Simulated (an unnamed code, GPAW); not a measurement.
## Accuracy in the optics of CrSnS3 (model structure)

Settings are changed, step by step, from a base run on CrSnS3 (model structure). The structure is a model built here, which may or may not match a known phase. It was built so: All O replaced by S and Pb replaced by Sn in the Pm-3m structure of CrPbO3. The cell is first relaxed with the unnamed code.

Main program and level: GPAW 26.7.0; DFT, RPBE, plane-wave PAW (GPAW data sets), scalar-relativistic, RPA, optical limit.

### Step 1. Set-up

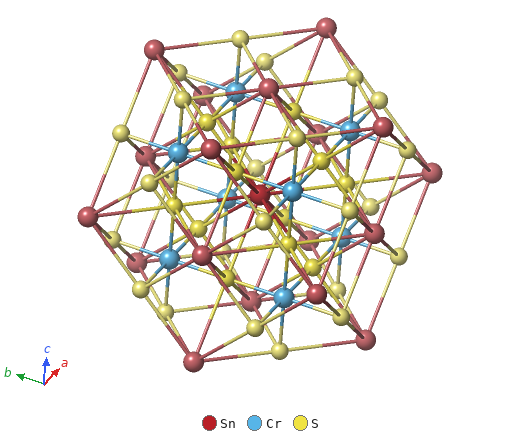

Start, viewed from a free direction; tin red, chromium blue, sulfur yellow. Some periodic images of atoms are drawn too.

Coordinates:

```cif
data_structure
_symmetry_space_group_name_H-M 'P 1'
_symmetry_Int_Tables_number 1
_cell_length_a 4.7199
_cell_length_b 4.7199
_cell_length_c 4.7199
_cell_angle_alpha 90.000
_cell_angle_beta 90.000
_cell_angle_gamma 90.000
_cell_volume 105.15
loop_
_atom_site_label
_atom_site_type_symbol
_atom_site_fract_x
_atom_site_fract_y
_atom_site_fract_z
_atom_site_occupancy
Sn1 Sn 0.50000 0.50000 0.50000 1
Cr2 Cr 0.00000 0.00000 0.00000 1
S3 S 0.50000 0.00000 0.00000 1
S4 S 0.00000 0.50000 0.00000 1
S5 S 0.00000 0.00000 0.50000 1
```

### Step 2. Relaxation

The structure was built or cut out here, so it is relaxed before any spectrum is computed.

This step: DFT, RPBE, plane-wave PAW, default files, scalar-relativistic, relaxation (unnamed code).

input.yaml reads:

```yaml
crystal:
  lattice:
    - [4.71993204, 0.0, 0.0]
    - [0.0, 4.71993204, 0.0]
    - [0.0, 0.0, 4.71993204]
  atoms:
    - { symbol: Sn, position: [0.5, 0.5, 0.5] }
    - { symbol: Cr, position: [0.0, 0.0, 0.0], spin: 3.0 }
    - { symbol: S, position: [0.5, 0.0, 0.0] }
    - { symbol: S, position: [0.0, 0.5, 0.0] }
    - { symbol: S, position: [0.0, 0.0, 0.5] }
magnetization:
  spin_polarized: true
kpoints:
  mp_grid: { grid: [5, 5, 5] }
scf:
  occupations: { method: fermi_dirac, width: 0.05 }
hamiltonian:
  xc: rpbe
output:
  forces: true
  stress: true
relax:
  f_tol: 0.02
  max_steps: 50
  cell: {}
```

On the command line:

```sh
> dft run input.yaml --threads 1 --pin off --max-ram 4096MiB --backend cpu --events-out ev --progress --plain --runs-dir out
```

Numbers of over 12 decimals in the logs are rounded to 6 here.

Log:

```text
Engine: dft, aarch64-unknown-linux-gnu
Pseudopotentials: kind: paw
Pseudopotential: Sn, paw, valence charge 14, recommended cutoff 420 eV (normal), Sn.paw
Pseudopotential: Cr, paw, valence charge 14, recommended cutoff 420 eV (normal), Cr.paw
Pseudopotential: S, paw, valence charge 6, recommended cutoff 420 eV (normal), S.paw
Functional definition: RPBE
[...]
cell:  # Å, volume = 104.1433 Å³
    - [4.704828, 0, 0]
    - [0, 4.704828, 0.0]
    - [0, 0.0, 4.704828]
  atoms:
    - { symbol: Sn, position: [0.5, 0.5, 0.5] }
    - { symbol: Cr, position: [0, 0, 0] }
    - { symbol: S, position: [0.5, 0, 0] }
    - { symbol: S, position: [0, 0.5, 0] }
    - { symbol: S, position: [0, 0, 0.5] }
[key lines of the parts left out:]
SCF converged after 12 iterations
Magnetization: 2.6788 μB (24.3394 up, 21.6606 down)
Free energy (F): -12132.276191 eV
Fermi energy:    8.091583 eV
P = ⅓ Tr σ = 0.0003 GPa (0.003 kbar)
```

Elapsed: 27 s, on 1 thread of Arm Neoverse V2, shared host; peak memory 0.4 GiB.

Step by step:

| step | energy less that of the first step (eV) | largest force component (eV/Å) | pressure (GPa) | volume (Å³) |
| --- | --- | --- | --- | --- |
| 1 | 0.0000 | 0.0000 | -0.60 | 105.15 |
| 2 | -0.0018 | 0.0000 | -0.17 | 104.43 |
| 3 | -0.0020 | 0.0000 | 0.00 | 104.14 |
| 4* | -0.0019 | 0.0000 | 0.00 | 104.14 |

Relaxation steps marked * repeat the geometry before them on a plane-wave basis chosen anew for their cell, so energy and pressure can jump there.

The run keeps the 48 symmetry operations that it works with, so distortions that break them were not tested.

```csv
"conventional cell, symmetrised",before,after,change
a (Å),4.720,4.705,-0.3 %
b (Å),4.720,4.705,-0.3 %
c (Å),4.720,4.705,-0.3 %
volume (Å³/atom),21.03,20.83,-1.0 %
```

The relaxed structure:

```
Sn Cr S
1.0
     4.70483    0.00000    0.00000
     0.00000    4.70483    0.00000
     0.00000    0.00000    4.70483
Sn Cr S
1 1 3
Direct
  0.50000 0.50000 0.50000
  0.00000 0.00000 0.00000
  0.50000 0.00000 0.00000
  0.00000 0.50000 0.00000
  0.00000 0.00000 0.50000
```

The relaxation ends with a pressure of 0.00 GPa.

### Step 3. Ground state

The self-consistent density comes first; it also tells whether there is a gap, which decides the occupations and the need for a Drude term.

This step: DFT, RPBE, plane-wave PAW (GPAW data sets), scalar-relativistic, ground state (GPAW 26.7.0).

gs.py reads:

```python
from ase import Atoms
from ase.dft.bandgap import bandgap
from gpaw import GPAW, PW, FermiDirac

atoms = Atoms(['Sn', 'Cr', 'S', 'S', 'S'],
              cell=[[4.70482831, 0.00000000, 0.00000000],
                    [0.00000000, 4.70482831, 0.00000000],
                    [0.00000000, 0.00000000, 4.70482831]],
              scaled_positions=[[0.50000000, 0.50000000, 0.50000000],
                                [1.00000000, 0.00000000, 0.00000000],
                                [0.50000000, 0.00000000, 0.00000000],
                                [0.00000000, 0.50000000, 0.00000000],
                                [0.00000000, 1.00000000, 0.50000000]],
              pbc=[True, True, True])
atoms.set_initial_magnetic_moments([0.0, 3.0, 0.0, 0.0, 0.0])
atoms.calc = GPAW(mode=PW(400), xc='RPBE', kpts={'size': (5, 5, 5), 'gamma': True},
                  occupations=FermiDirac(0.05), maxiter=150, txt='gs.txt')
print('energy (eV)', atoms.get_potential_energy())
print('Fermi level (eV)', atoms.calc.get_fermi_level())
print('valence electrons', atoms.calc.get_number_of_electrons())
print('gap (eV)', bandgap(atoms.calc, output=None)[0])
print('direct gap (eV)', bandgap(atoms.calc, direct=True, output=None)[0])
print('moments', atoms.get_magnetic_moments().round(3).tolist())
atoms.calc.write('gs.gpw')
```

On the command line:

```sh
> OMP_NUM_THREADS=1 python gs.py
```

Log:

```text
__  _  _
 | _ |_)|_||  |
 |__||  | ||/\| - 26.7.0

Versions:
  Python: 3.12.14
  ASE:    3.29.0
  Numpy:  2.5.5
  Scipy:  1.18.1
  Libxc:  7.0.0

Input parameters:
  mode=PW(ecut=400.0),
  kpts=MonkhorstPack(size=(5, 5, 5), gamma=True),
  maxiter=150,
  occupations=Occupations(name='fermi-dirac', width=0.05, fixmagmom=False),
  xc=XC(name='RPBE')

Diagonalizing LCAO Hamiltonian
Converting LCAO to pw mode
[...]
|         14 |         4.060 |     1.000 |         4.698 |     1.000 |
[...]
|         27 |        11.232 |     0.000 |        11.363 |     0.000 |
|         28 |        11.232 |     0.000 |        11.623 |     0.000 |

No gap
No difference between direct/indirect transitions

--- standard output ---
energy (eV) -24.371074
Fermi level (eV) 5.817323
valence electrons 38.0
gap (eV) 0.0
direct gap (eV) 0.0
moments [0.029, 2.484, -0.029, -0.029, -0.029]
[key lines of the parts left out:]
Converged in 18 steps
Free energy:     -24.396663
dipole moment: (-41.682387, -41.682387, -41.682387)  # |e|*Ang
```

This step gave:

| Quantity | Value |
| --- | --- |
| energy | -24.37 eV |
| Fermi energy | 5.817 eV |
| electrons | 38 |
| site moments | 0.029, 2.484, -0.029, -0.029, -0.029 μB |

There are states at the Fermi level within the smearing, so the occupations stay smeared and the carriers get a Drude term.

### Step 4. Bands for the response

The response needs many more empty bands than the density does.

This step: DFT, RPBE, plane-wave PAW (GPAW data sets), scalar-relativistic, bands at fixed density (GPAW 26.7.0).

nscf.py reads:

```python
from ase.dft.bandgap import bandgap
from gpaw import GPAW, FermiDirac

calc = GPAW('gs.gpw').fixed_density(kpts={'size': (8, 8, 8), 'gamma': True}, nbands=60, convergence={'bands': 54},
                                    occupations=FermiDirac(0.05), txt='nscf.txt')
print('gap (eV)', bandgap(calc, output=None)[0])
print('direct gap (eV)', bandgap(calc, direct=True, output=None)[0])
print('top band over the Fermi level (eV)', min(calc.get_eigenvalues(kpt=k)[53] for k in range(len(calc.get_ibz_k_points()))) - calc.get_fermi_level())
calc.write('full.gpw', mode='all')
```

On the command line:

```sh
> OMP_NUM_THREADS=1 python nscf.py
```

Log:

```text
Diagonalizing LCAO Hamiltonian
Converting LCAO to pw mode
convergence criteria:
- Maximum integral of absolute [eigenst]ate change: 4e-08 eV^2 / valence electron
maximum number of iterations: 150

SCF iterations
|iter     |      energy | eigst |  dens |  magmom |
|iter:   1||             | +3.18 |       |  +2.7431|
|iter:   2||             | +2.04 |       |  +2.7431|
|iter:   3||             | +1.35 |       |  +2.7431|
[...]
|iter:  26||             | -7.25 |       |  +2.7431|
|iter:  27||             | -7.32 |       |  +2.7431|
|iter:  28||             | -7.43c|       |  +2.7431|
SCF steps: 28
  __  _  _
 | _ |_)|_||  |
 |__||  | ||/\| - 26.7.0

Versions:
  Python: 3.12.14
  ASE:    3.29.0
  Numpy:  2.5.5
  Scipy:  1.18.1
  Libxc:  7.0.0

Input parameters:
  mode=PW(ecut=400.0),
  convergence={'bands': 54},
  gpts=array([24, 24, 24]),
  kpts=MonkhorstPack(size=(8, 8, 8), gamma=True),
  maxiter=150,
  nbands=60,
  occupations=Occupations(name='fermi-dirac', width=0.05, fixmagmom=False),
  parallel={},
  xc=XC(name='RPBE')

--- standard output ---
gap (eV) 0.0
direct gap (eV) 0.0
top band over the Fermi level (eV) 18.562526
```

### Step 5. Dielectric function, RPA

Local fields let the induced charge screen the field inside the cell, which as a rule lowers ε, most along directions where the density is uneven.

This step: DFT, RPBE, plane-wave PAW (GPAW data sets), scalar-relativistic, RPA, optical limit (GPAW 26.7.0).

df.py reads:

```python
from gpaw.response.df import DielectricFunction

df = DielectricFunction('full.gpw', frequencies={'type': 'nonlinear', 'domega0': 0.03, 'omega2': 8},
                        ecut=50,
                        eta=0.2,
                        nbands=54,
                        rate=0.03,
                        txt='df.txt')
for direction in ['x']:
    df.get_dielectric_function(xc='RPA', direction=direction, filename=f'df_{direction}.csv')
```

On the command line:

```sh
> OMP_NUM_THREADS=1 python df.py
```

Log:

```text
Using integrator: PointIntegrator
NonLinearFrequencyDescriptor(from 0.000 to 42.305 eV, 443 points)
Nonperiodic BCs:  [False False False]
Using integrator: PointIntegrator
NonLinearFrequencyDescriptor(from 0.000 to 42.305 eV, 443 points)
Nonperiodic BCs:  [False False False]
Using integrator: PointIntegrator

Calculating chi0 body with:
    Ground state adapter containing:
    Number of spins: 2
    Number of kpoints: 512
    Number of irreducible kpoints: 35
    Number of completely occupied states: 15
    Number of partially occupied states: 23

[...]
Integral kind: spectral function wings

Calculating drude chi0 with:
    Number of frequency points:443
    Plasma frequency decay rate: 0.03 eV

    Ground state adapter containing:
    Number of spins: 2
    Number of kpoints: 512
    Number of irreducible kpoints: 35
    Number of completely occupied states: 15
    Number of partially occupied states: 23

Symmetries of q_c:
    Direct symmetries (Uq -> q): 48
    Indirect symmetries (TUq -> q): 0
In total 48 allowed symmetries.

35 groups of equivalent kpoints. 93.1640625% reduction.

Integral kind: intraband
Plasma frequency:
[[3.17+0.j 0.  +0.j 0.  +0.j]
 [0.  +0.j 3.17+0.j 0.  +0.j]
 [0.  +0.j 0.  +0.j 3.17+0.j]]
```

Sum at mesh points, not converged in k. The Im ε, E ∥ x by photon energy; read off at these points:

```
photon energy (eV)  Im ε, E ∥ x
               1.0         10.9
               2.0         15.2
               2.1         15.5
               3.0         11.5
               4.0         8.88
               5.0         5.56
               6.0         2.95
               7.0         2.45
               8.0         3.28
               9.0         3.09
              10.0         2.72
              11.0         2.95
              12.0         1.93
              13.0         1.62
              14.0         1.38
              15.0         1.31
              16.0         1.25
              17.0         1.29
              18.0         1.20
```

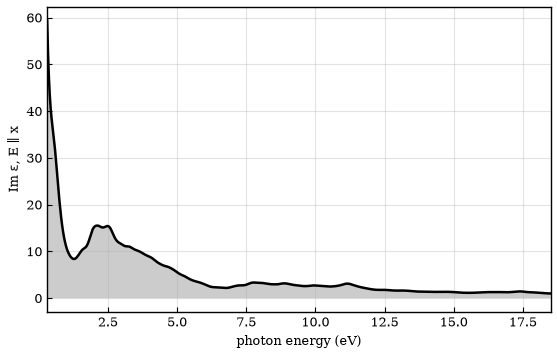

Im ε, E ∥ x, plotted against photon energy.

The Im ε, E ∥ x has a distinct peak at 2.13 eV. 

### Step 6. Fewer bands

Transitions reach only as high as the empty bands summed, and the bands left out also lower the static response.

df.py: that of step 5 with these lines changed.

```diff
@@ -5,3 +5,3 @@
                         eta=0.2,
-                        nbands=54,
+                        nbands=30,
                         rate=0.03,
```

On the command line:

```sh
> OMP_NUM_THREADS=1 python df.py
```

Log:

```text
Using integrator: PointIntegrator
NonLinearFrequencyDescriptor(from 0.000 to 31.689 eV, 401 points)
Nonperiodic BCs:  [False False False]
Using integrator: PointIntegrator
NonLinearFrequencyDescriptor(from 0.000 to 31.689 eV, 401 points)
Nonperiodic BCs:  [False False False]
Using integrator: PointIntegrator

Calculating chi0 body with:
    Ground state adapter containing:
    Number of spins: 2
    Number of kpoints: 512
    Number of irreducible kpoints: 35
    Number of completely occupied states: 15
    Number of partially occupied states: 23

[...]
Integral kind: spectral function wings

Calculating drude chi0 with:
    Number of frequency points:401
    Plasma frequency decay rate: 0.03 eV

    Ground state adapter containing:
    Number of spins: 2
    Number of kpoints: 512
    Number of irreducible kpoints: 35
    Number of completely occupied states: 15
    Number of partially occupied states: 23

Symmetries of q_c:
    Direct symmetries (Uq -> q): 48
    Indirect symmetries (TUq -> q): 0
In total 48 allowed symmetries.

35 groups of equivalent kpoints. 93.1640625% reduction.

Integral kind: intraband
Plasma frequency:
[[3.17+0.j 0.  +0.j 0.  +0.j]
 [0.  +0.j 3.17+0.j 0.  +0.j]
 [0.  +0.j 0.  +0.j 3.17+0.j]]
```

The runs together. Im ε against photon energy; read off at these points:

```
photon energy (eV)  base run  fewer bands
                 2      15.2         15.2
                 4      8.88         9.02
                 6      2.95         3.20
                 8      3.28            -
                10      2.72            -
                12      1.93            -
                14      1.38            -
                16      1.25            -
                18      1.20            -
```

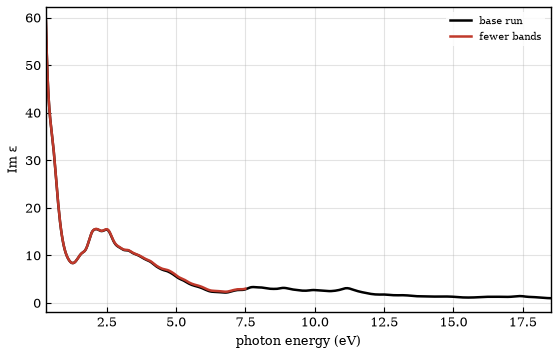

Im ε against photon energy.

The Im ε (base run) has a distinct peak at 2.13 eV. 

### Step 7. Carrier damping, 0.01 eV

The carriers' scattering rate is a typed number in the Drude term.

df.py: that of step 6 with these lines changed.

```diff
@@ -5,4 +5,4 @@
                         eta=0.2,
-                        nbands=30,
-                        rate=0.03,
+                        nbands=54,
+                        rate=0.01,
                         txt='df.txt')
```

On the command line:

```sh
> OMP_NUM_THREADS=1 python df.py
```

Log:

```text
Using integrator: PointIntegrator
NonLinearFrequencyDescriptor(from 0.000 to 42.305 eV, 443 points)
Nonperiodic BCs:  [False False False]
Using integrator: PointIntegrator
NonLinearFrequencyDescriptor(from 0.000 to 42.305 eV, 443 points)
Nonperiodic BCs:  [False False False]
Using integrator: PointIntegrator

Calculating chi0 body with:
    Ground state adapter containing:
    Number of spins: 2
    Number of kpoints: 512
    Number of irreducible kpoints: 35
    Number of completely occupied states: 15
    Number of partially occupied states: 23

[...]
Integral kind: spectral function wings

Calculating drude chi0 with:
    Number of frequency points:443
    Plasma frequency decay rate: 0.01 eV

    Ground state adapter containing:
    Number of spins: 2
    Number of kpoints: 512
    Number of irreducible kpoints: 35
    Number of completely occupied states: 15
    Number of partially occupied states: 23

Symmetries of q_c:
    Direct symmetries (Uq -> q): 48
    Indirect symmetries (TUq -> q): 0
In total 48 allowed symmetries.

35 groups of equivalent kpoints. 93.1640625% reduction.

Integral kind: intraband
Plasma frequency:
[[3.17+0.j 0.  +0.j 0.  +0.j]
 [0.  +0.j 3.17+0.j 0.  +0.j]
 [0.  +0.j 0.  +0.j 3.17+0.j]]
```

The runs together. The Im ε by photon energy; read off at these points:

| photon energy (eV) | base run | carrier damping, 0.01 eV |
| --- | --- | --- |
| 1.0 | 10.9 | 10.5 |
| 2.0 | 15.2 | 15.1 |
| 2.1 | 15.5 | 15.5 |
| 3.0 | 11.5 | 11.5 |
| 4.0 | 8.88 | 8.88 |
| 5.0 | 5.56 | 5.56 |
| 6.0 | 2.95 | 2.95 |
| 7.0 | 2.45 | 2.45 |
| 8.0 | 3.28 | 3.28 |
| 9.0 | 3.09 | 3.09 |
| 10.0 | 2.72 | 2.72 |
| 11.0 | 2.95 | 2.95 |
| 12.0 | 1.93 | 1.93 |
| 13.0 | 1.62 | 1.62 |
| 14.0 | 1.38 | 1.38 |
| 15.0 | 1.31 | 1.31 |
| 16.0 | 1.25 | 1.25 |
| 17.0 | 1.29 | 1.29 |
| 18.0 | 1.20 | 1.20 |

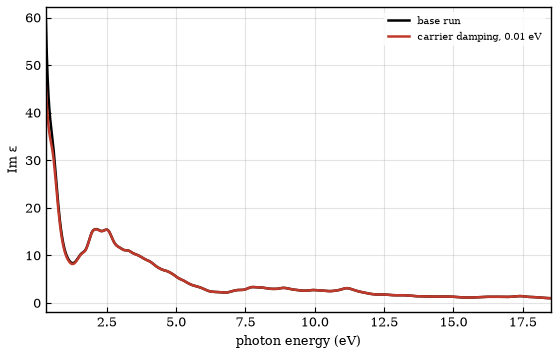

Im ε against photon energy.

The Im ε (base run) has a distinct peak at 2.13 eV. 

[end of part 1 of 2]

[Machine, clock and banner lines and Python warnings are left out of the logs.]

[Logs are printed without paths, hosts, clocks, repeated set-up lines and the standing remarks that a program may print on its own settings, such as how far it seeks lower states.]

[Hosts, paths, dates, database ids (printed as entryN), source tags and the programs' standing remarks are cut or masked in the printed files.]
